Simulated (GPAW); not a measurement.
# TaSe2 (R3m): the Se K absorption edge, part 2 of 3

Aim: the dependence of the Se K near-edge features of TaSe2 (R3m) on volume.

GPAW 26.7.0; X-ray absorption from dipole matrix elements to empty bands, plane-wave PAW LDA.

So far. Step 2 (The field without a hole): The mesh shows no gap, so the system is treated as a metal and the core electron is put at the Fermi level (neutral cell).

### 4. Spectrum with XCH, Se atom 2

The holes are 6.0 Å apart. In GPAW the data set carries the hole's charge, so charge=0 means a charged cell and charge=-1 a neutral one. The excited electron is kept in the cell, where it fills the lowest empty states and screens the hole. After the field has converged, empty bands are computed with the density fixed and the dipole matrix elements are summed.

The absorber has 3 Ta at 2.61 Å (pyramidal, site symmetry 3m).

The input, xas.py:

```python
import numpy as np
from ase import Atoms
from ase.parallel import parprint, paropen
from gpaw import GPAW, PW, FermiDirac, Mixer, MixerDif, setup_paths
from gpaw.test import gen
setup_paths.insert(0, '.')
gen('Se', name='fch1s', xcname='LDA', corehole=(1, 0, 1), write_xml=True)
from gpaw.mpi import world
world.barrier()

atoms = Atoms('Ta3Se6',
    cell=[[0, 6.01334807, 0],
     [5.20771219, 3.00667403, 0],
     [-1.73590406, -1.00222468, -6.73926787]],
    scaled_positions=[[0, 0.00006207, 0.00018621],
     [0.33333333, 0.3333954, 0.00018621],
     [0.66666667, 0.66672874, 0.00018621],
     [0, 0.41582894, 0.24748682],
     [0.33333333, 0.74916227, 0.24748682],
     [0.66666667, 0.08249561, 0.24748682],
     [0, 0.25110899, 0.75332697],
     [0.33333333, 0.58444232, 0.75332697],
     [0.66666667, 0.91777566, 0.75332697]],
    pbc=True)
atoms.calc = calc = GPAW(legacy_gpaw=True, mode=PW(430), xc='LDA', setups={3: 'fch1s'},
    kpts={'size': (3, 3, 3), 'gamma': True}, occupations=FermiDirac(0.1),
    charge=-1, mixer=Mixer(0.1, 5, 50), maxiter=150,
    convergence={'density': 0.0001}, txt='scf.txt')
energy = atoms.get_potential_energy() + calc.get_reference_energy()
ef = calc.get_fermi_level()
out = dict(energy=energy, fermi=ef, forces=atoms.get_forces().tolist())
parprint(f'all-electron energy {energy:.4f} eV, Fermi level {ef:.4f} eV')
ev = np.array([[calc.get_eigenvalues(k, s) for k in range(len(calc.get_ibz_k_points()))] for s in range(calc.get_number_of_spins())])
out['homo'], out['lumo'], out['counts'] = ev[ev < ef].max(), ev[ev > ef].min(), sorted(set((ev < ef).sum((0, 2)).tolist()))
out['filled'] = (ev[:, 0] < ef).sum(1).tolist()

from ase.units import Ha
from gpaw.xas import dipole_matrix_elements
nb = int(calc.get_number_of_electrons() / 2) + 143
top, nb = nb, nb + 8 + nb // 12
nscf = calc.fixed_density(kpts={'size': (4, 4, 3), 'gamma': True}, nbands=nb,
    convergence={'bands': top, 'eigenstates': 1e-5}, maxiter=60, txt='nscf.txt')
cell = atoms.cell.array
ops = [cell.T @ U.T @ np.linalg.inv(cell.T) for U in nscf.wfs.kd.symmetry.op_scc]
E = np.arange(-6, 34, 0.1)
fwhm = np.interp(E, [4, 25], [2.33, 3.5])
Y, X, zero, highest = 0, 0, 1e9, 1e9
for spin in range(nscf.get_number_of_spins()):
    wfs = nscf.wfs
    A = dipole_matrix_elements(wfs.setups[3])
    eps = np.zeros((wfs.kd.nibzkpts, nb))
    d = np.zeros((3, A.shape[1], wfs.kd.nibzkpts, nb), complex)
    for kpt in wfs.kpt_u:
        if kpt.s == spin and 3 in kpt.P_ani:
            eps[kpt.k] = kpt.eps_n * Ha
            d[:, :, kpt.k] = (kpt.weight * wfs.nspins / 2) ** 0.5 * np.inner(A, kpt.P_ani[3])
    world.sum(eps)
    world.sum(d)
    T = np.einsum('amkn,bmkn->abkn', d, d.conj()).real
    T = sum(np.einsum('ai,ijkn,bj->abkn', R, T, R) for R in ops) / len(ops)
    empty = eps > ef
    zero, highest = min(zero, eps[empty].min()), min(highest, eps[:, top - 1].min())
    lines = [(eps, T, empty)] if spin == 0 else lines + [(eps, T, empty)]
for eps, T, empty in lines:
    f = np.einsum('aakn->akn', T).reshape(3, -1)
    x = eps.ravel() - zero
    w = np.interp(x, E, fwhm) / 2.35482
    g = np.exp(-0.5 * ((E[:, None] - x) / w) ** 2) / (w * (2 * np.pi) ** 0.5)
    Y = Y + (f * empty.ravel()) @ g.T
    X = X + (f * ~empty.ravel()) @ g.T
out.update(E=E.round(2).tolist(), xas=Y.tolist(), xes=X.tolist(), zero=zero, valid=highest - zero, nk=len(eps), nb=nb)
for i in range(0, len(E), 10):
    parprint(f'{E[i]:7.2f}', *(f'{v:10.3e}' for v in Y[:, i]))
import json
with paropen('out.json', 'w') as f:
    json.dump(out, f)
```

The run is started by

```bash
$ OMP_NUM_THREADS=1 mpirun -n 2 gpaw python xas.py
```

Numbers of over 12 decimals in the logs are rounded to 6 here.

The program printed:

```text
Input parameters:
  charge: -1
  convergence: {density: 0.0001}
  kpts: {gamma: True,
         size: (3, 3, 3)}
  maxiter: 150
  mixer: {backend: pulay,
          beta: 0.1,
          method: separate,
          nmaxold: 5,
          weight: 50}
  mode: {ecut: 430.0,
         name: pw}
  occupations: {fixmagmom: False,
                name: fermi-dirac,
                width: 0.1}
  setups: {3: fch1s}

Initialize ...

[... PAW data sets ...]

Reference energy: -1655188.818037  # eV

Spin-paired calculation

[... convergence settings ...]
Symmetries present (total): 1
  [... symmetry matrices ...]

27 k-points: 3 x 3 x 3 Monkhorst-Pack grid
14 k-points in the irreducible part of the Brillouin zone
       k-points in crystal coordinates                weights
   0:     0.00000000    0.00000000    0.00000000          1/27
   1:     0.00000000    0.00000000    0.33333333          2/27
   2:     0.00000000    0.33333333   -0.33333333          2/27
   3:     0.00000000    0.33333333    0.00000000          2/27
   4:     0.00000000    0.33333333    0.33333333          2/27
   5:     0.33333333   -0.33333333   -0.33333333          2/27
   6:     0.33333333   -0.33333333    0.00000000          2/27
   7:     0.33333333   -0.33333333    0.33333333          2/27
   8:     0.33333333    0.00000000   -0.33333333          2/27
   9:     0.33333333    0.00000000    0.00000000          2/27
          ...
  13:     0.33333333    0.33333333    0.33333333          2/27

Wave functions: Plane wave expansion
  Cutoff energy: 430.000 eV
  Number of coefficients (min, max): 4260, 4294
  Pulay-stress correction: 0.000000 eV/Ang^3 (de/decut=0.000000)
  Using FFTW library
  Wavefunction extrapolation:
    Improved wavefunction reuse through dual PAW basis

Occupation numbers: Fermi-Dirac:
  width: 0.1000  # eV

Eigensolver
   Davidson(niter=2)

Densities:
  Coarse grid: 30*30*35 grid
  Fine grid: 60*60*70 grid
  Total Charge: 0.000000

Density mixing:
  Method: separate
  Backend: pulay
  Linear mixing parameter: 0.1
  old densities: 5
  Width of damping distribution: 1.1
  Damping of long wavelength oscillations: 50

[... Hamiltonian set-up ...]
Number of atoms: 9
Number of atomic orbitals: 63
Number of bands in calculation: 50
Number of valence electrons: 76
Bands to converge: occupied

... initialized

Initializing position-dependent things.

Density initialized from atomic densities
Creating initial wave functions:
  50 bands from LCAO basis set

                   Ta
             Ta

       TaSe       Se

            Se
                   Se

             Se
       Se

Atomic positions and initial magnetic moments

Positions:
   0 Ta     0.000000   -0.000000   -0.001255    ( 0.0000,  0.0000,  0.0000)
   1 Ta     1.735904    3.006674   -0.001255    ( 0.0000,  0.0000,  0.0000)
   2 Ta     3.471808    6.013348   -0.001255    ( 0.0000,  0.0000,  0.0000)
   3 Se     1.735904    1.002225   -1.667880    ( 0.0000,  0.0000,  0.0000)
   4 Se     3.471808    4.008899   -1.667880    ( 0.0000,  0.0000,  0.0000)
   5 Se     0.000000    4.008899   -1.667880    ( 0.0000,  0.0000,  0.0000)
   6 Se     0.000000   -0.000000   -5.076872    ( 0.0000,  0.0000,  0.0000)
   7 Se     1.735904    3.006674   -5.076872    ( 0.0000,  0.0000,  0.0000)
   8 Se     3.471808    6.013348   -5.076872    ( 0.0000,  0.0000,  0.0000)

Unit cell:
           periodic     x           y           z      points  spacing
  1. axis:    yes    0.000000    6.013348    0.000000    30     0.1736
  2. axis:    yes    5.207712    3.006674    0.000000    30     0.1681
  3. axis:    yes   -1.735904   -1.002225   -6.739268    35     0.1926

  Lengths:   6.013348   6.013348   7.031042
  Angles:  106.563970  98.195016  60.000000

Effective grid spacing dv^(1/3) = 0.1885

iter:   1   -78.585854
iter:   2   -77.418068   -1.22  -1.19
iter:   3   -76.097997   -0.98  -1.25
iter:   4   -76.045193   -2.22  -1.45
iter:   5   -75.961811   -1.76  -1.54
iter:   6   -75.948752   -2.52  -1.96
iter:   7   -75.933666c  -2.85  -2.28
iter:   8   -75.930797c  -3.47  -2.55
iter:   9   -75.928813c  -3.93  -2.75
iter:  10   -75.928949c  -4.07  -2.89
iter:  11   -75.928703c  -5.20  -3.03
iter:  12   -75.928198c  -4.88  -3.13
iter:  13   -75.928218c  -5.93  -3.72
iter:  14   -75.928262c  -5.95  -3.87
iter:  15   -75.928204c  -6.37  -3.96
iter:  16   -75.928193c  -6.92  -4.05c
iter:  17   -75.928205c  -7.46c -4.16c

Converged after 17 iterations.

Dipole moment: (0.024939, 0.014399, 0.433425) |e|*Ang

Energy contributions relative to reference atoms: (reference = -1655188.818037)

Kinetic:        +62.670800
Potential:      -70.211757
External:        +0.000000
XC:             -67.175951
Entropy (-ST):   -0.190660
Local:           -1.115967
SIC:             +0.000000
--------------------------
Free energy:    -76.023535
Extrapolated:   -75.928205

Showing only first 2 kpts
 Kpt  Band  Eigenvalues  Occupancy
  0    36      6.57685    0.27059
  0    37      6.87024    0.01651
  0    38      6.87594    0.01560
  0    39      8.27931    0.00000

  1    36      6.86769    0.01693
  1    37      6.87781    0.01531
  1    38      7.20663    0.00058
[...]
Fermi level: 6.39136

No gap
No difference between direct/indirect transitions

Forces in eV/Ang:
  0 Ta   -0.44889   -0.25917    0.48526
  1 Ta   -0.01486    0.54272    0.48013
  2 Ta    0.46257   -0.28423    0.48013
  3 Se   -0.00003   -0.00002   -0.36883
  4 Se    0.00155    0.00484    0.40684
  5 Se    0.00497   -0.00108    0.40684
  6 Se   -0.01263   -0.00729   -0.68695
  7 Se   -0.00101    0.01033   -0.60212
  8 Se    0.00844   -0.00604   -0.60212
Scalar-relativistic atomic LDA calculation for Se (Selenium, Z=34)
Core hole in 1s state (1s occupation: 1.0)
600 radial gridpoints.
|------------------------------------------------|
|------------------------------------------------|
[... the atom generator's iteration count ...]

Energy contributions:
-------------------------
Kinetic:    +1992.176532
XC:           -74.936171
Potential:  -3877.301897
-------------------------
Total:      -1960.061536

state      eigenvalue         ekin         rmax
-----------------------------------------------
1s^1.0 :  -473.814066   594.491378        0.029
2s^2.0 :   -62.777713   119.273514        0.162
2p^6.0 :   -56.419235   117.661311        0.128
3s^2.0 :    -8.945456    28.579454        0.490
3p^6.0 :    -6.765340    26.386029        0.482
3d^10.0:    -2.900021    21.587394        0.429
4s^2.0 :    -1.105925     4.504829        1.414
4p^4.0 :    -0.649487     3.202895        1.619
-----------------------------------------------
(units: Bohr and Hartree)

Generating PAW setup
Kinetic energy of the core from tauc = 1992.701229521997
Cutoffs:
rc(s)=1.600
rc(p)=1.900
rc(d)=1.600
rc(vbar)=1.440
rc(comp)=1.600
rc(nct)=1.900

Kinetic energy of the core states: 1970.355293
Charge: 1.0
Core electrons: 27.0
Valence electrons: 6.0
Pseudo-core charge: 0.688517
Shape function alpha=3.906
Pseudo-electron charge 7.123653
state    eigenvalue         norm
--------------------------------
4s(2) :    -1.105925     1.147115
*s    :    -0.105925
4p(4) :    -0.649487     1.035227
*p    :     0.350513
*d    :     0.000000
--------------------------------

Diagonalizing with gridspacing h=0.050

state   all-electron     PAW
-------------------------------
4s:      -1.105925    -1.106630
4p:      -0.649487    -0.650084
*d:                   -0.134651
*f:                   -0.017877
-------------------------------
all-electron energy -1655264.7462 eV, Fermi level 6.3914 eV
[...]
31.00  7.762e-08  7.756e-08  9.125e-08
  32.00  8.038e-08  8.022e-08  9.286e-08
  33.00  8.620e-08  8.618e-08  9.380e-08
```

It took 6.2 min on 2 MPI ranks of Arm Neoverse V1, shared host; peak memory 0.55 GiB.

The Se K spectrum, Se atom 2, excited-electron core hole (neutral cell) (energy from the lowest empty level; intensity scaled to a mean of 1 over the first 20 eV; polarised curves are means over the symmetry-equivalent atoms):

```tsv
E (eV)	isotropic	ε ⊥ c	ε ∥ c
-2.0	0.01	0.01	0.01
-0.5	0.06	0.06	0.06
1.0	0.47	0.56	0.28
2.5	1.58	1.80	1.15
4.0	1.35	1.34	1.37
5.5	0.76	0.65	0.97
7.0	0.81	0.66	1.11
8.5	1.10	0.98	1.34
10.0	1.24	1.29	1.14
11.5	1.35	1.43	1.20
13.0	1.19	1.20	1.16
14.5	0.90	0.92	0.84
16.0	0.76	0.80	0.68
17.5	0.79	0.82	0.72
19.0	0.82	0.82	0.82
20.5	0.82	0.81	0.85
22.0	0.86	0.83	0.92
23.5	0.93	0.89	1.00
25.0	0.98	0.97	1.00
26.5	0.97	0.99	0.93
28.0	0.94	0.96	0.90
29.5	0.92	0.90	0.97
31.0	0.93	0.88	1.04
```

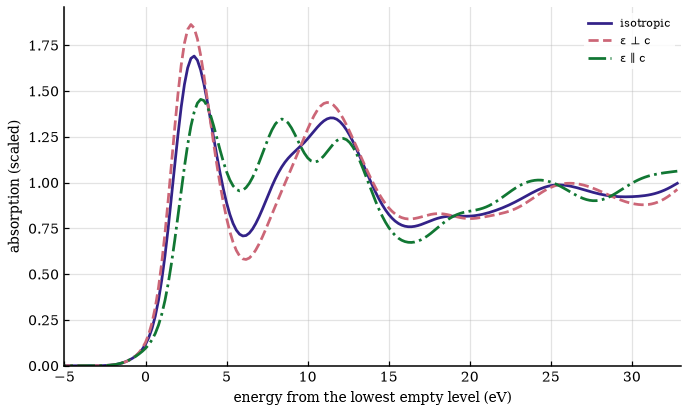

The Se K edge, Se atom 2, excited-electron core hole (neutral cell): main maxima at 3.0, 11.4 and 25.4 eV.

Main maxima below 30 eV (height): 3.0 eV (1.69), 11.4 eV (1.35) and 25.4 eV (0.99). A K edge sees empty p states; the first features are Se p mixed into the empty d states of the Ta neighbours, and the broad ones above probably into the cations' higher empty bands.

The energy difference (zero at 12670 eV) isn't read as a photon energy: for so heavy an absorber the terms left out (the hole's spin, the functional's error) amount to tens of eV or more.

### 5. Reference energy of the supercell

The cell changes for the next run, so it gets a reference energy of its own.

The cell differs from the one that the last finished run ended in (a 6.013 → 5.953 Å, b 6.013 → 5.953 Å, c 7.031 → 6.960 Å).

The input, scf.py:

```python
import numpy as np
from ase import Atoms
from ase.parallel import parprint, paropen
from gpaw import GPAW, PW, FermiDirac, Mixer, MixerDif, setup_paths
from gpaw.test import gen
setup_paths.insert(0, '.')
gen('Se', name='nch1s', xcname='LDA', corehole=(1, 0, 0), write_xml=True)
from gpaw.mpi import world
world.barrier()

atoms = Atoms('Ta3Se6',
    cell=[[0, 5.95260302, 0],
     [5.15510544, 2.97630151, 0],
     [-1.71836848, -0.9921005, -6.6711898]],
    scaled_positions=[[0, 0.00006207, 0.00018621],
     [0.33333333, 0.3333954, 0.00018621],
     [0.66666667, 0.66672874, 0.00018621],
     [0, 0.41582894, 0.24748682],
     [0.33333333, 0.74916227, 0.24748682],
     [0.66666667, 0.08249561, 0.24748682],
     [0, 0.25110899, 0.75332697],
     [0.33333333, 0.58444232, 0.75332697],
     [0.66666667, 0.91777566, 0.75332697]],
    pbc=True)
atoms.calc = calc = GPAW(legacy_gpaw=True, mode=PW(430), xc='LDA', setups={3: 'nch1s'},
    kpts={'size': (3, 3, 3), 'gamma': True}, occupations=FermiDirac(0.1),
    charge=0, mixer=Mixer(0.1, 5, 50), maxiter=150,
    convergence={'density': 0.0001}, txt='scf.txt')
energy = atoms.get_potential_energy() + calc.get_reference_energy()
ef = calc.get_fermi_level()
out = dict(energy=energy, fermi=ef, forces=atoms.get_forces().tolist())
parprint(f'all-electron energy {energy:.4f} eV, Fermi level {ef:.4f} eV')
ev = np.array([[calc.get_eigenvalues(k, s) for k in range(len(calc.get_ibz_k_points()))] for s in range(calc.get_number_of_spins())])
out['homo'], out['lumo'], out['counts'] = ev[ev < ef].max(), ev[ev > ef].min(), sorted(set((ev < ef).sum((0, 2)).tolist()))
out['filled'] = (ev[:, 0] < ef).sum(1).tolist()
import json
with paropen('out.json', 'w') as f:
    json.dump(out, f)
```

The run is started by

```bash
$ OMP_NUM_THREADS=1 mpirun -n 2 gpaw python scf.py
```

The program printed:

```text
Input parameters:
  convergence: {density: 0.0001}
  kpts: {gamma: True,
         size: (3, 3, 3)}
  maxiter: 150
  mixer: {backend: pulay,
          beta: 0.1,
          method: separate,
          nmaxold: 5,
          weight: 50}
  mode: {ecut: 430.0,
         name: pw}
  occupations: {fixmagmom: False,
                name: fermi-dirac,
                width: 0.1}
  setups: {3: nch1s}

Initialize ...

[...]
4s(2) :    -0.642093     1.095786
*s    :     0.357907
4p(4) :    -0.244602     1.027373
*p    :     0.755398
*d    :     0.000000
--------------------------------

Diagonalizing with gridspacing h=0.050

state   all-electron     PAW
-------------------------------
4s:      -0.642093    -0.642657
4p:      -0.244602    -0.244988
*d:                    0.040490
*f:                    0.073581
-------------------------------
all-electron energy -1667935.1733 eV, Fermi level 6.5207 eV
[key lines of the parts left out:]
Converged after 18 iterations.
Dipole moment: (0.049586, 0.028629, 0.145689) |e|*Ang
Free energy:    -65.285462
Fermi level: 6.52073
```

The job ended after 48 s (2 MPI ranks; peak memory 0.26 GiB; 96 s of CPU time).

Reference energy: -1667935.173 eV with the cores included.

### 6. Spectrum with XCH, Se atom 2

Shorter bonds are expected to push antibonding states and scattering resonances up, and longer ones down; the cell is scaled to test that.

Changed against the first core-hole run: volume scale from 1 to 0.97.

xas.py: that of step 4 with these lines changed.

```diff
@@ -11,5 +11,5 @@
 atoms = Atoms('Ta3Se6',
-    cell=[[0, 6.01334807, 0],
-     [5.20771219, 3.00667403, 0],
-     [-1.73590406, -1.00222468, -6.73926787]],
+    cell=[[0, 5.95260302, 0],
+     [5.15510544, 2.97630151, 0],
+     [-1.71836848, -0.9921005, -6.6711898]],
     scaled_positions=[[0, 0.00006207, 0.00018621],
@@ -38,3 +38,3 @@
 from gpaw.xas import dipole_matrix_elements
-nb = int(calc.get_number_of_electrons() / 2) + 143
+nb = int(calc.get_number_of_electrons() / 2) + 140
 top, nb = nb, nb + 8 + nb // 12
```

The run is started by

```bash
$ OMP_NUM_THREADS=1 mpirun -n 2 gpaw python xas.py
```

The program printed:

```text
Input parameters:
  charge: -1
  convergence: {density: 0.0001}
  kpts: {gamma: True,
         size: (3, 3, 3)}
  maxiter: 150
  mixer: {backend: pulay,
          beta: 0.1,
          method: separate,
          nmaxold: 5,
          weight: 50}
  mode: {ecut: 430.0,
         name: pw}
  occupations: {fixmagmom: False,
                name: fermi-dirac,
                width: 0.1}
  setups: {3: fch1s}

Initialize ...

[...]
*p    :     0.350513
*d    :     0.000000
--------------------------------

Diagonalizing with gridspacing h=0.050

state   all-electron     PAW
-------------------------------
4s:      -1.105925    -1.106630
4p:      -0.649487    -0.650084
*d:                   -0.134651
*f:                   -0.017877
-------------------------------
all-electron energy -1655264.9128 eV, Fermi level 6.7293 eV
[...]
32.00  7.715e-08  7.701e-08  9.057e-08
  33.00  8.093e-08  8.078e-08  9.203e-08
[key lines of the parts left out:]
Converged after 18 iterations.
Dipole moment: (0.023843, 0.013766, 0.420692) |e|*Ang
Free energy:    -76.187107
Fermi level: 6.72927
```

The job ended after 6.1 min (2 MPI ranks; peak memory 0.53 GiB; 12 min of CPU time).

```tsv
E (eV)	first run	this run
-2.0	0.01	0.01
-1.0	0.03	0.03
0.0	0.12	0.11
1.0	0.47	0.41
2.0	1.26	1.16
3.0	1.69	1.67
4.0	1.35	1.39
5.0	0.89	0.93
6.0	0.71	0.71
7.0	0.81	0.79
8.0	1.02	1.00
9.0	1.15	1.14
10.0	1.24	1.21
11.0	1.34	1.31
12.0	1.33	1.34
13.0	1.19	1.23
14.0	0.98	1.04
15.0	0.83	0.87
16.0	0.76	0.79
17.0	0.77	0.78
18.0	0.80	0.81
19.0	0.82	0.83
20.0	0.82	0.82
21.0	0.83	0.82
22.0	0.86	0.84
23.0	0.90	0.87
24.0	0.95	0.92
25.0	0.98	0.96
26.0	0.98	0.98
27.0	0.96	0.97
28.0	0.94	0.95
29.0	0.92	0.93
30.0	0.92	0.92
31.0	0.93	0.91
32.0	0.96	0.92
```

Against the first run the r.m.s. difference is 3 %. The highest intensity below 24 eV stays at 3.0 eV.

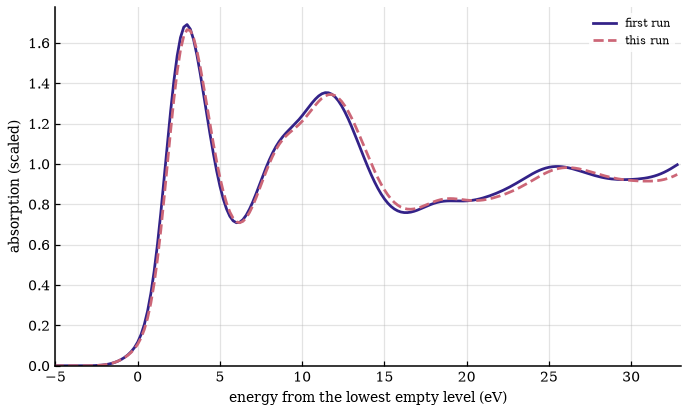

The effect of the change (volume scale from 1 to 0.97).

The photon energy of the zero moves by -0.00 eV.

### 7. Reference energy of the supercell

The cell changes for the next run, so it gets a reference energy of its own.

The cell differs from the one that the last finished run ended in (a 5.953 → 6.131 Å, b 5.953 → 6.131 Å, c 6.960 → 7.169 Å).

scf.py: that of step 5 with these lines changed.

```diff
@@ -11,5 +11,5 @@
 atoms = Atoms('Ta3Se6',
-    cell=[[0, 5.95260302, 0],
-     [5.15510544, 2.97630151, 0],
-     [-1.71836848, -0.9921005, -6.6711898]],
+    cell=[[0, 6.13128679, 0],
+     [5.30985012, 3.0656434, 0],
+     [-1.76995004, -1.02188113, -6.87144393]],
     scaled_positions=[[0, 0.00006207, 0.00018621],
```

The run is started by

```bash
$ OMP_NUM_THREADS=1 mpirun -n 2 gpaw python scf.py
```

The program printed:

```text
Input parameters:
  convergence: {density: 0.0001}
  kpts: {gamma: True,
         size: (3, 3, 3)}
  maxiter: 150
  mixer: {backend: pulay,
          beta: 0.1,
          method: separate,
          nmaxold: 5,
          weight: 50}
  mode: {ecut: 430.0,
         name: pw}
  occupations: {fixmagmom: False,
                name: fermi-dirac,
                width: 0.1}
  setups: {3: nch1s}

Initialize ...

[...]
4s(2) :    -0.642093     1.095786
*s    :     0.357907
4p(4) :    -0.244602     1.027373
*p    :     0.755398
*d    :     0.000000
--------------------------------

Diagonalizing with gridspacing h=0.050

state   all-electron     PAW
-------------------------------
4s:      -0.642093    -0.642657
4p:      -0.244602    -0.244988
*d:                    0.040490
*f:                    0.073581
-------------------------------
all-electron energy -1667934.3776 eV, Fermi level 5.5659 eV
[key lines of the parts left out:]
Converged after 16 iterations.
Dipole moment: (0.053435, 0.030849, 0.154978) |e|*Ang
Free energy:    -64.496950
Fermi level: 5.56594
```

Run time: 45 s. Hardware: 2 MPI ranks; peak memory 0.26 GiB; 91 s of CPU time.

Reference energy: -1667934.378 eV with the cores included.

[end of part 2 of 3]

[Banner, clock and machine lines of the logs are left out without a mark of their own.]

[Logs are printed without paths, hosts, clocks, repeated set-up lines and the standing remarks that a program may print on its own settings, such as how far it seeks lower states.]

[Hosts, paths, dates, database ids (printed as entryN), source tags and the programs' standing remarks are cut or masked in the printed files.]

[Lists of maxima count a maximum above −3 eV only where it reaches 4 % of the highest in the window and stands out from its surroundings by 2 % of it (1.5 % where it reaches 55 %); shoulders and weaker maxima are passed over, and of the rest the first, up to two pre-edge ones and the few strongest are named.]
